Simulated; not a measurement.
**Run report: C2H5AlSi, single-point calculation**

System: C2H5AlSi.
Method: RKS r2SCAN-D4/def2-TZVPP.

The geometry comes from this level: PBE0-D4/def2-TZVP.

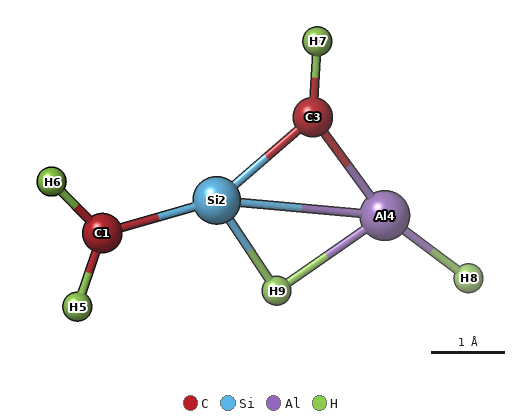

**Figure 1.** The structure (ball-and-stick view, seen at a tilt; atoms are numbered from 1 in the order of the input). Sticks mark near contacts. Bond lengths as drawn: Al–C 1.82 Å, Al–H 1.57 to 1.83 Å, Al–Si 2.48 Å, C–H 1.08 Å, C–Si 1.70 to 1.76 Å and H–Si 1.61 Å.

The input:
```yaml
crystal:
  periodic: [false, false, false]
  atoms:
    - {symbol: C, position_ang: [-0.318550, 1.949917, -1.392978]}
    - {symbol: Si, position_ang: [0.013553, 0.461098, -0.653099]}
    - {symbol: C, position_ang: [0.029750, -1.298191, -0.581019]}
    - {symbol: Al, position_ang: [0.799693, -1.147394, 1.056981]}
    - {symbol: H, position_ang: [-0.077775, 2.882575, -0.899904]}
    - {symbol: H, position_ang: [-0.777251, 2.006643, -2.372225]}
    - {symbol: H, position_ang: [-0.309521, -2.039195, -1.288065]}
    - {symbol: H, position_ang: [1.451464, -1.444525, 2.452337]}
    - {symbol: H, position_ang: [0.694044, 0.664295, 0.793294]}
basis:
  gaussian: {orbitals: def2-TZVPP}
hamiltonian: {xc: r2scan, dispersion: d4}
```

Hardware: 2 threads of Arm Neoverse V2, 23 GiB of memory available, shared host.

Launched with:
```bash
dft run in.yaml --threads 2 --pin off --events-out ev --progress --plain --max-ram 4352MiB
```

Output:
```
Functional definition: r2SCAN
  name "r2SCAN"
  cite "Furness, Kaplan, Ning, Perdew & Sun, J. Phys. Chem. Lett. 11, 8208 (2020) doi:10.1021/acs.jpclett.0c02405"
  cite "Furness, Kaplan, Ning, Perdew & Sun, J. Phys. Chem. Lett. 11, 9248 (2020) doi:10.1021/acs.jpclett.0c03077"
  parent r2scan
  parameter k0 = 0.174
  parameter k1 = 0.065
  parameter a1 = 4.9479
  exchange = r2scan_x(k0 = k0, k1 = k1, a1 = a1)
  correlation = r2scan_c
1212 factors; their error is unknown
mean field evaluation 1: about -16604.9617 eV, gradient 9.2e1 eV
mean field evaluation 2: about -16524.1058 eV, gradient 1.6e2 eV
mean field evaluation 4: about -16624.2584 eV, gradient 2.1e1 eV
mean field evaluation 8: about -16625.5882 eV, gradient 3.3e-1 eV
mean field evaluation 16: about -16625.5640 eV, gradient 2.0e-4 eV
mean field -16625.56402730 eV, -610.9782087911 hartree, gradient 6.4e-5 eV, S^2 0.000000; 0 other end points of the search recorded, 0 dependent functions left out
reference -16625.56404065 eV, -610.9782092817 hartree; 22, 22 occupied and 194, 194 virtual orbitals, 1212 factors
Total energy: -16625.60889612 eV, -610.9798576900 hartree
```

Key numbers:

| quantity | value |
| --- | --- |
| outcome | converged |
| total energy | −16625.6089 eV |
| mean-field energy | −16625.5640 eV |
| dispersion energy | −0.0449 eV |
| SCF solution under orbital rotations | stable |
| wall time | 4.9 s (CPU time 9.2 s) |
| peak memory | 0.27 GiB |
